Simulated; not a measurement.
**FeNi: density, localisation and related maps**

Input

```
crystal:
  lattice:
    - [2.5329988685, 0.0, 0.0]
    - [0.0, 2.5329988685, 0.0]
    - [0.0, 0.0, 3.5819983999]
  atoms:
    - { symbol: Fe, position: [0.0, 0.0, 0.0], spin: 2.5 }
    - { symbol: Ni, position: [0.5, 0.5, 0.5], spin: -0.8 }
basis:
  ecutwfc: 420
  ecutrho_ratio: 4
kpoints:
  mp_grid: { grid: [14, 14, 10] }
hamiltonian:
  xc: pbe
scf:
  occupations: { method: gaussian, width: 0.05 }
output:
  forces: true
  stress: true
  eigenvalues: true
  populations: true
  write_density: true
  write_potential: true
  elf: true
  volumetric_format: npy
magnetization:
  spin_polarized: true
```

Command:

```sh
dft run input.yaml --threads 4 --pin off --max-ram 9216MiB --backend cpu --events-out ev --progress --plain --runs-dir out
```

Below, planes, directions and counts refer to the conventional cell (a = 2.53 Å, b = 2.53 Å, c = 3.58 Å, α = 90.00°, β = 90.00°, γ = 90.00°).

Space group P4/mmm; started from the FeNi prototype; computed pressure about −3 GPa in this cell; the program warned that a starting moment wasn't kept; spin-polarised.

Theory: DFT PBE, scalar-relativistic, plane waves, PAW.

In a PAW calculation such maps are meaningful between the atoms, not at the nuclei.

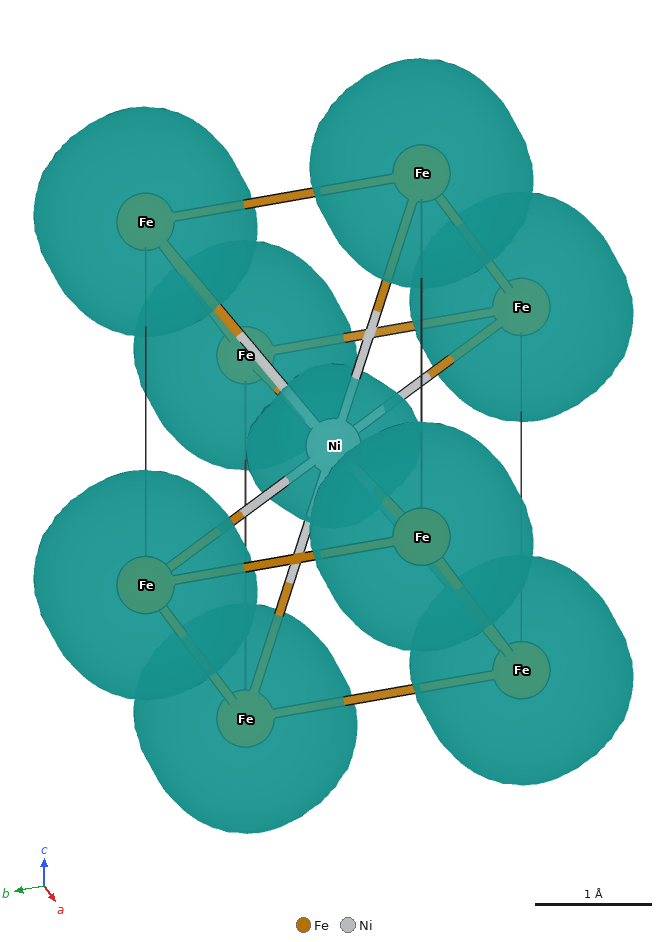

Figure 1. Isosurfaces of the magnetisation density (up minus down) at +0.08 (teal) and −0.08 e/Å³ (pink), seen at an oblique angle. Sticks mark near contacts.

**Which atoms carry the moments, and with what signs?**

The spin density sits on Fe: +2.7 μB; Ni: +0.7 μB in one cell of 2 atoms: parallel moments (a ferromagnetic arrangement) in this solution. The cell of the calculation (2 atoms) carries 3.3 μB of net spin moment. Only one sign reaches the isovalue.

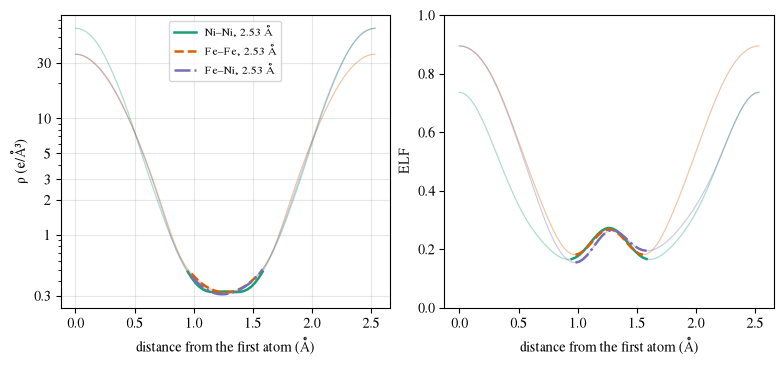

Figure 2. Valence electron density and electron localisation function along straight lines between neighbouring atoms. Thin, pale parts lie inside the atomic spheres.

**What can be read from the curves?**

Ni–Ni (2.53 Å): ρ is about 0.33 e/Å³ halfway; the ELF is about 0.25 at the midpoint; no shared electron pair shows on this line.
Fe–Fe (2.53 Å): ρ at the midpoint is about 0.32 e/Å³; the ELF is about 0.25 at the midpoint; no localised pair shows between them.
Fe–Ni (2.53 Å): the density is about 0.31 e/Å³ at the midpoint; the ELF is about 0.25 at the midpoint (no localised pair shows between them).

**Does the calculation give a band gap?**

It is metallic or semimetallic at this level of theory: no gap opens.

Timing: the PBE single point behind this (2 atoms in its input) took 3.9 s (wall time) on 4 threads of Intel Xeon 6975P-C (Granite Rapids), with a peak memory of 0.56 GiB. The host was shared with other jobs. The program was a development build.
